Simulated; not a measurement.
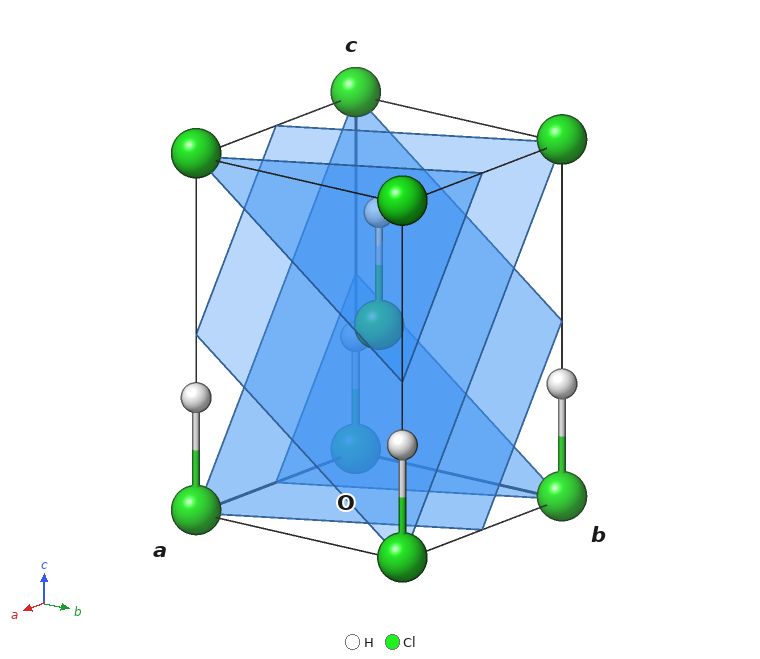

Every member of one family of equally spaced planes, hx + ky + lz = a whole number, that cuts the unit cell is shaded (one member passes through the origin O, touching the cell only at an edge or corner). Crystal: HCl, the end point of a relaxation (final pressure about 40 GPa) with the program, DFT LDA, scalar-relativistic, plane waves, PAW. All values are computed from the atomic coordinates in the standard setting (tolerance 0.002 Å).

a = 2.907 Å, b = 2.907 Å, c = 4.165 Å, α = 90.00°, β = 90.00°, γ = 90.00°.

Index the planes.

(2 1 2); the opposite sign names the same planes. The member next to the origin meets the axes a at 1/2, b at 1, c at 1/2.

What is the spacing?

d = 1.103 Å.

Which atoms of the cell lie in these planes (within 0.03 Å)?

1 of the 2 Cl.

The space group is No. 107, I4mm. How many reflections hkl are equivalent to this one (itself included), and does it occur?

16 reflections are equivalent in the Laue class 4/mmm. The reflection is systematically absent, by the centring.

Run time: the LDA cell relaxation behind this (2 atoms in its input) took 57 s of wall time on one thread (processor not recorded). The program was a development build.
